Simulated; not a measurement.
## Molecular dynamics, with input and output: CH3Cl3OTi (part 1 of 3)

The run: molecular dynamics of CH3Cl3OTi, SMILES C[O][Ti]([Cl])([Cl])[Cl]. Method and program: RKS PBE/6-31G*.

The geometry comes from this level: PBE0-D4/def2-TZVP. Figures and captions count atoms from 1; the log counts them from 0 in places.

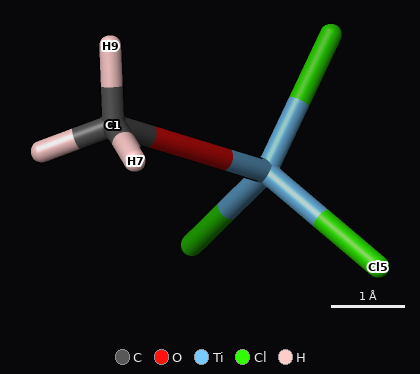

Fig. 1: The structure as given in the input (stick view, seen at a tilt; atoms are numbered from 1 in the order of the input). Sticks mark near contacts.

### Results in brief

- outcome: finished
- mean temperature over the second half: 507 K
- trajectory: 50 steps, 25 fs
- ensemble: nvt_langevin
- temperature in the input: 700 K
- time step: 0.5 fs
- potential energy (last step): −63795.3153 eV
- SCF solution under orbital rotations (last step): stable
- largest force (length of the vector) (last step): 4.267 eV/Å
- dipole moment (last step): 4.18 D
- hardware: 4 threads of Arm Neoverse V2, 23 GiB of memory available, shared host
- wall time: 1.8 min (CPU time 6.8 min)
- peak memory: 0.22 GiB

So short a trajectory is not equilibrated. The logged temperature at the start can lie below the typed one, since it is counted over all degrees of freedom.

### Input
```yaml
crystal:
  periodic: [false, false, false]
  atoms:
    - {symbol: C, position_ang: [0.275865, -1.394594, 0.847478]}
    - {symbol: O, position_ang: [0.051308, -0.220714, 0.128872]}
    - {symbol: Ti, position_ang: [-0.225985, 1.226770, -0.755204]}
    - {symbol: Cl, position_ang: [-1.893958, 0.895580, -2.130840]}
    - {symbol: Cl, position_ang: [1.590048, 1.723123, -1.868683]}
    - {symbol: Cl, position_ang: [-0.711910, 2.824906, 0.657091]}
    - {symbol: H, position_ang: [1.296845, -1.740308, 0.668957]}
    - {symbol: H, position_ang: [-0.431270, -2.161099, 0.521557]}
    - {symbol: H, position_ang: [0.137558, -1.200064, 1.913671]}
basis:
  gaussian: {orbitals: "6-31G*"}
hamiltonian: {xc: {name: PBE}}
md: {timestep: 0.5 fs, n_steps: 50, ensemble: nvt_langevin, temperature: 700, initial_velocities: maxwell_boltzmann, friction: 0.01, seed: 185}
```

Command:
```bash
dft run in.yaml --threads 4 --pin off --events-out ev --progress --plain --max-ram 11315MiB
```

### What the program printed
```
Functional definition: PBE
  name "PBE"
  cite "Perdew, Burke & Ernzerhof, Phys. Rev. Lett. 77, 3865 (1996) doi:10.1103/PhysRevLett.77.3865"
  parent pbe
  parameter kappa = 0.804
  parameter beta = 0.06672455060314922
  exchange = pbe_x(kappa = kappa, mu = beta*pi^2/3)
  correlation = pbe_c(beta = beta)
1521 factors; their error is unknown
mean field evaluation 1: about -63788.0120 eV, gradient 6.1e1 eV
mean field evaluation 2: about -63509.9168 eV, gradient 3.9e2 eV
mean field evaluation 4: about -63787.1934 eV, gradient 6.5e1 eV
mean field evaluation 8: about -63795.6669 eV, gradient 3.1e-1 eV
mean field evaluation 16: about -63795.6033 eV, gradient 2.1e-4 eV
mean field -63795.60328461 eV, -2344.4451784964 hartree, gradient 6.2e-5 eV, S^2 0.000000; 0 other end points of the search recorded, 0 dependent functions left out
the calculation of the forces begins
reference -63795.60335592 eV, -2344.4451811171 hartree; 45, 45 occupied and 84, 84 virtual orbitals, 1521 factors
md step     0: t =     0.00 fs  T =   622.2 K  F+E_penalty+E_count = -63795.60328461 eV  E_kin = 0.723856 eV  (29 SCF iters)
these checks for a lower state are left out or cut short: starts, cluster_reference, orbital_swaps, neighbouring_geometries, increment
1521 factors; their error is unknown
mean field -63795.58600464 eV, -2344.4445434693 hartree, gradient 2.3e-5 eV, S^2 0.000000; 0 other end points of the search recorded, 0 dependent functions left out
the calculation of the forces begins
reference -63795.58607597 eV, -2344.4445460905 hartree; 45, 45 occupied and 84, 84 virtual orbitals, 1521 factors
md step     1: t =     0.50 fs  T =   602.8 K  F+E_penalty+E_count = -63795.58600464 eV  E_kin = 0.701211 eV  (33 SCF iters)
[... from here on the SCF iterations and repeated set-up lines of each step are left out, up to the last step ...]
md step     2: t =     1.00 fs  T =   562.2 K  F+E_penalty+E_count = -63795.53294397 eV  E_kin = 0.653984 eV  (32 SCF iters)
md step     3: t =     1.50 fs  T =   490.8 K  F+E_penalty+E_count = -63795.46117446 eV  E_kin = 0.570970 eV  (33 SCF iters)
md step     4: t =     2.00 fs  T =   439.5 K  F+E_penalty+E_count = -63795.39229260 eV  E_kin = 0.511286 eV  (33 SCF iters)
md step     5: t =     2.50 fs  T =   400.3 K  F+E_penalty+E_count = -63795.34437509 eV  E_kin = 0.465686 eV  (33 SCF iters)
md step     6: t =     3.00 fs  T =   350.2 K  F+E_penalty+E_count = -63795.32428885 eV  E_kin = 0.407382 eV  (34 SCF iters)
md step     7: t =     3.50 fs  T =   356.4 K  F+E_penalty+E_count = -63795.32691522 eV  E_kin = 0.414615 eV  (34 SCF iters)
md step     8: t =     4.00 fs  T =   371.9 K  F+E_penalty+E_count = -63795.34396992 eV  E_kin = 0.432693 eV  (33 SCF iters)
md step     9: t =     4.50 fs  T =   369.2 K  F+E_penalty+E_count = -63795.36519245 eV  E_kin = 0.429555 eV  (33 SCF iters)
md step    10: t =     5.00 fs  T =   380.0 K  F+E_penalty+E_count = -63795.38910634 eV  E_kin = 0.442127 eV  (33 SCF iters)
md step    11: t =     5.50 fs  T =   437.7 K  F+E_penalty+E_count = -63795.41122311 eV  E_kin = 0.509140 eV  (33 SCF iters)
md step    12: t =     6.00 fs  T =   499.0 K  F+E_penalty+E_count = -63795.42374566 eV  E_kin = 0.580540 eV  (33 SCF iters)
md step    13: t =     6.50 fs  T =   476.1 K  F+E_penalty+E_count = -63795.42255080 eV  E_kin = 0.553894 eV  (33 SCF iters)
md step    14: t =     7.00 fs  T =   464.3 K  F+E_penalty+E_count = -63795.40608920 eV  E_kin = 0.540110 eV  (33 SCF iters)
md step    15: t =     7.50 fs  T =   461.8 K  F+E_penalty+E_count = -63795.38088589 eV  E_kin = 0.537177 eV  (33 SCF iters)
md step    16: t =     8.00 fs  T =   435.5 K  F+E_penalty+E_count = -63795.35627795 eV  E_kin = 0.506616 eV  (33 SCF iters)
md step    17: t =     8.50 fs  T =   434.0 K  F+E_penalty+E_count = -63795.34951833 eV  E_kin = 0.504873 eV  (31 SCF iters)
md step    18: t =     9.00 fs  T =   461.0 K  F+E_penalty+E_count = -63795.37655172 eV  E_kin = 0.536252 eV  (33 SCF iters)
md step    19: t =     9.50 fs  T =   508.3 K  F+E_penalty+E_count = -63795.43002152 eV  E_kin = 0.591302 eV  (33 SCF iters)
md step    20: t =    10.00 fs  T =   559.3 K  F+E_penalty+E_count = -63795.48774400 eV  E_kin = 0.650695 eV  (32 SCF iters)
md step    21: t =    10.50 fs  T =   577.7 K  F+E_penalty+E_count = -63795.53103180 eV  E_kin = 0.672096 eV  (32 SCF iters)
md step    22: t =    11.00 fs  T =   574.0 K  F+E_penalty+E_count = -63795.54764175 eV  E_kin = 0.667792 eV  (32 SCF iters)
md step    23: t =    11.50 fs  T =   619.7 K  F+E_penalty+E_count = -63795.53403756 eV  E_kin = 0.720892 eV  (32 SCF iters)
md step    24: t =    12.00 fs  T =   592.9 K  F+E_penalty+E_count = -63795.49631363 eV  E_kin = 0.689749 eV  (33 SCF iters)
md step    25: t =    12.50 fs  T =   552.7 K  F+E_penalty+E_count = -63795.45080114 eV  E_kin = 0.643011 eV  (33 SCF iters)
md step    26: t =    13.00 fs  T =   497.3 K  F+E_penalty+E_count = -63795.41333366 eV  E_kin = 0.578512 eV  (33 SCF iters)
md step    27: t =    13.50 fs  T =   477.9 K  F+E_penalty+E_count = -63795.39677084 eV  E_kin = 0.555922 eV  (33 SCF iters)
md step    28: t =    14.00 fs  T =   489.4 K  F+E_penalty+E_count = -63795.40329420 eV  E_kin = 0.569315 eV  (33 SCF iters)
md step    29: t =    14.50 fs  T =   481.5 K  F+E_penalty+E_count = -63795.42123096 eV  E_kin = 0.560203 eV  (34 SCF iters)
md step    30: t =    15.00 fs  T =   444.1 K  F+E_penalty+E_count = -63795.43908081 eV  E_kin = 0.516605 eV  (33 SCF iters)
md step    31: t =    15.50 fs  T =   442.2 K  F+E_penalty+E_count = -63795.45453018 eV  E_kin = 0.514452 eV  (33 SCF iters)
md step    32: t =    16.00 fs  T =   462.5 K  F+E_penalty+E_count = -63795.46573673 eV  E_kin = 0.538102 eV  (33 SCF iters)
md step    33: t =    16.50 fs  T =   484.2 K  F+E_penalty+E_count = -63795.47165084 eV  E_kin = 0.563248 eV  (33 SCF iters)
md step    34: t =    17.00 fs  T =   504.4 K  F+E_penalty+E_count = -63795.47043471 eV  E_kin = 0.586828 eV  (33 SCF iters)
md step    35: t =    17.50 fs  T =   497.6 K  F+E_penalty+E_count = -63795.45662749 eV  E_kin = 0.578887 eV  (33 SCF iters)
md step    36: t =    18.00 fs  T =   458.0 K  F+E_penalty+E_count = -63795.42958331 eV  E_kin = 0.532795 eV  (28 SCF iters)
md step    37: t =    18.50 fs  T =   416.6 K  F+E_penalty+E_count = -63795.39538205 eV  E_kin = 0.484673 eV  (34 SCF iters)
md step    38: t =    19.00 fs  T =   402.6 K  F+E_penalty+E_count = -63795.36966605 eV  E_kin = 0.468321 eV  (33 SCF iters)
md step    39: t =    19.50 fs  T =   444.2 K  F+E_penalty+E_count = -63795.36929151 eV  E_kin = 0.516802 eV  (34 SCF iters)
md step    40: t =    20.00 fs  T =   509.5 K  F+E_penalty+E_count = -63795.39954893 eV  E_kin = 0.592762 eV  (33 SCF iters)
md step    41: t =    20.50 fs  T =   559.8 K  F+E_penalty+E_count = -63795.45063816 eV  E_kin = 0.651223 eV  (32 SCF iters)
md step    42: t =    21.00 fs  T =   616.7 K  F+E_penalty+E_count = -63795.50268265 eV  E_kin = 0.717390 eV  (32 SCF iters)
md step    43: t =    21.50 fs  T =   645.8 K  F+E_penalty+E_count = -63795.53842948 eV  E_kin = 0.751283 eV  (32 SCF iters)
md step    44: t =    22.00 fs  T =   627.9 K  F+E_penalty+E_count = -63795.54491346 eV  E_kin = 0.730418 eV  (32 SCF iters)
md step    45: t =    22.50 fs  T =   617.9 K  F+E_penalty+E_count = -63795.52170155 eV  E_kin = 0.718803 eV  (32 SCF iters)
md step    46: t =    23.00 fs  T =   590.3 K  F+E_penalty+E_count = -63795.47576858 eV  E_kin = 0.686681 eV  (33 SCF iters)
md step    47: t =    23.50 fs  T =   539.7 K  F+E_penalty+E_count = -63795.41839505 eV  E_kin = 0.627817 eV  (33 SCF iters)
md step    48: t =    24.00 fs  T =   516.4 K  F+E_penalty+E_count = -63795.36579120 eV  E_kin = 0.600804 eV  (33 SCF iters)
md step    49: t =    24.50 fs  T =   472.0 K  F+E_penalty+E_count = -63795.33098328 eV  E_kin = 0.549127 eV  (33 SCF iters)
these checks for a lower state are left out or cut short: starts, cluster_reference, orbital_swaps, neighbouring_geometries, increment
1521 factors; their error is unknown
mean field -63795.31519444 eV, -2344.4345913781 hartree, gradient 1.3e-5 eV, S^2 0.000000; 0 other end points of the search recorded, 0 dependent functions left out
the calculation of the forces begins
reference -63795.31526647 eV, -2344.4345940250 hartree; 45, 45 occupied and 84, 84 virtual orbitals, 1521 factors
1521 factors; their error is unknown
mean field evaluation 416: about -63795.3152 eV, gradient 1.4e-3 eV
mean field -63795.31519444 eV, -2344.4345913781 hartree, gradient 1.3e-5 eV, S^2 0.000000; 1 other end points of the search recorded, 0 dependent functions left out
the calculation of the forces begins
reference -63795.31526647 eV, -2344.4345940250 hartree; 45, 45 occupied and 84, 84 virtual orbitals, 1521 factors
md step    50: t =    25.00 fs  T =   428.6 K  F+E_penalty+E_count = -63795.31519444 eV  E_kin = 0.498558 eV  (32 SCF iters)
```

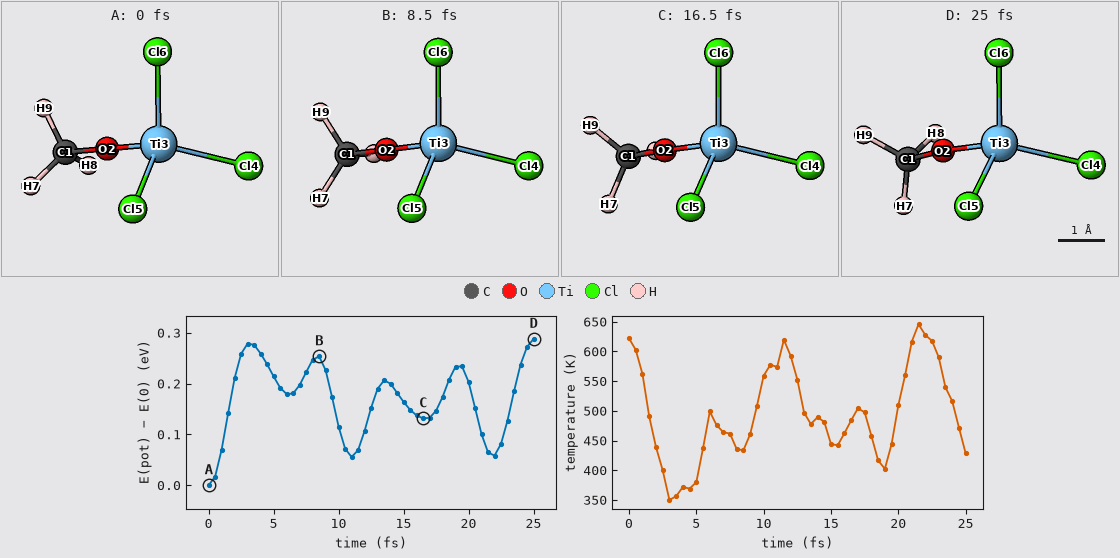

Fig. 2: Frames of the molecular dynamics (ball-and-stick, seen at a tilt) above the curves, on which the letters mark them. The trajectory kept here has 51 frames over 25 fs. The temperature starts at 622 K, ranges from 350 to 646 K and averages 507 K over the second half. The potential energy ends 0.288 eV above its first value. After an unweighted best fit of the last frame on the first, the root-mean-square displacement is 0.44 Å, and H7 has moved furthest (0.71 Å).

```
Total energy: -63795.31526647 eV, -2344.4345940250 hartree
Atom 0 at     0.216736    -1.480842     0.716084 Å, force    -3.480993     0.505829     2.416043 eV/Å
Atom 1 at     0.124658    -0.206810     0.137141 Å, force    -0.041929     0.341359    -0.327295 eV/Å
Atom 2 at    -0.267446     1.235396    -0.766310 Å, force     0.261816    -0.406238    -0.144302 eV/Å
Atom 3 at    -1.991438     0.870873    -2.160135 Å, force     0.431352     0.051204     0.301038 eV/Å
Atom 4 at     1.638943     1.727766    -1.776912 Å, force    -0.171106     0.014535    -0.155695 eV/Å
Atom 5 at    -0.689633     2.937138     0.559000 Å, force    -0.116977    -0.000238     0.133859 eV/Å
Atom 6 at     0.606877    -2.212772     0.055680 Å, force     0.754026    -0.842103    -0.986391 eV/Å
Atom 7 at    -0.930130    -1.792360     0.993142 Å, force     2.400364     0.368247    -0.551507 eV/Å
Atom 8 at     0.754303    -1.426266     1.700278 Å, force    -0.036551    -0.032594    -0.685749 eV/Å
Dipole moment:     0.092196    -0.750949     0.429143 e Å
```

### Trajectory as extended XYZ (Å, eV, eV/Å), 48 of the 51 frames kept, from step=0 to step=50
```
9
Properties=species:S:1:pos:R:3:forces:R:3 step=0 time_fs=0.0 energy=-63795.60328 temperature=622.2
C     0.2759   -1.3946    0.8475    0.0218  -0.1145   0.0692
O     0.0513   -0.2207    0.1289   -0.0244   0.1281  -0.0784
Ti   -0.2260    1.2268   -0.7552   -0.0094   0.0467  -0.0271
Cl   -1.8940    0.8956   -2.1308   -0.2699  -0.0530  -0.2230
Cl    1.5900    1.7231   -1.8687    0.2938   0.0813  -0.1804
Cl   -0.7119    2.8249    0.6571   -0.0782   0.2578   0.2269
H     1.2968   -1.7403    0.6690    0.3602  -0.1295  -0.0580
H    -0.4313   -2.1611    0.5216   -0.2469  -0.2772  -0.1095
H     0.1376   -1.2001    1.9137   -0.0470   0.0604   0.3804
9
Properties=species:S:1:pos:R:3:forces:R:3 step=1 time_fs=0.5 energy=-63795.58600 temperature=602.8
C     0.2776   -1.3939    0.8445   -1.3027  -0.4201   0.1350
O     0.0527   -0.2206    0.1268   -0.0276   0.1229  -0.0319
Ti   -0.2270    1.2262   -0.7533    0.0238   0.1084  -0.1164
Cl   -1.8940    0.8939   -2.1305   -0.2679  -0.0541  -0.2178
Cl    1.5918    1.7235   -1.8674    0.2601   0.0724  -0.1614
Cl   -0.7115    2.8264    0.6550   -0.0851   0.2683   0.2453
H     1.2781   -1.7348    0.6571    0.9287  -0.4286  -0.1638
H    -0.4745   -2.1632    0.5292    0.4270   0.2575   0.0796
H     0.1352   -1.2023    1.9159    0.0436   0.0734   0.2314
9
Properties=species:S:1:pos:R:3:forces:R:3 step=2 time_fs=1.0 energy=-63795.53294 temperature=562.2
C     0.2792   -1.3935    0.8415   -2.5142  -0.5893   0.2808
O     0.0539   -0.2202    0.1250   -0.0253   0.0957   0.0247
Ti   -0.2280    1.2257   -0.7515    0.0544   0.1754  -0.2021
Cl   -1.8939    0.8921   -2.1301   -0.2672  -0.0555  -0.2141
Cl    1.5936    1.7238   -1.8658    0.2288   0.0641  -0.1442
Cl   -0.7111    2.8280    0.6532   -0.0916   0.2773   0.2618
H     1.2617   -1.7310    0.6443    1.4586  -0.7118  -0.2712
H    -0.5166   -2.1645    0.5367    1.0185   0.6686   0.2067
H     0.1331   -1.2046    1.9189    0.1380   0.0754   0.0576
9
Properties=species:S:1:pos:R:3:forces:R:3 step=3 time_fs=1.5 energy=-63795.46117 temperature=490.8
C     0.2800   -1.3935    0.8386   -3.4919  -0.6572   0.4593
O     0.0554   -0.2197    0.1236   -0.0286   0.0639   0.0811
Ti   -0.2289    1.2253   -0.7499    0.0816   0.2388  -0.2800
Cl   -1.8940    0.8904   -2.1295   -0.2659  -0.0571  -0.2106
Cl    1.5955    1.7241   -1.8639    0.2004   0.0565  -0.1292
Cl   -0.7108    2.8296    0.6512   -0.0974   0.2852   0.2766
H     1.2480   -1.7290    0.6294    1.8773  -0.9534  -0.3577
H    -0.5553   -2.1647    0.5439    1.4932   0.9571   0.2811
H     0.1316   -1.2065    1.9223    0.2315   0.0662  -0.1208
9
Properties=species:S:1:pos:R:3:forces:R:3 step=4 time_fs=2.0 energy=-63795.39229 temperature=439.5
C     0.2800   -1.3938    0.8361   -4.1414  -0.6707   0.6281
O     0.0568   -0.2191    0.1223   -0.0387   0.0246   0.1372
Ti   -0.2296    1.2248   -0.7483    0.0991   0.3005  -0.3562
Cl   -1.8942    0.8887   -2.1291   -0.2601  -0.0578  -0.2041
Cl    1.5974    1.7248   -1.8619    0.1756   0.0493  -0.1163
Cl   -0.7107    2.8314    0.6490   -0.1027   0.2922   0.2906
H     1.2378   -1.7289    0.6115    2.1014  -1.1211  -0.3984
H    -0.5890   -2.1633    0.5517    1.8416   1.1372   0.3100
H     0.1306   -1.2073    1.9258    0.3252   0.0458  -0.2909
```
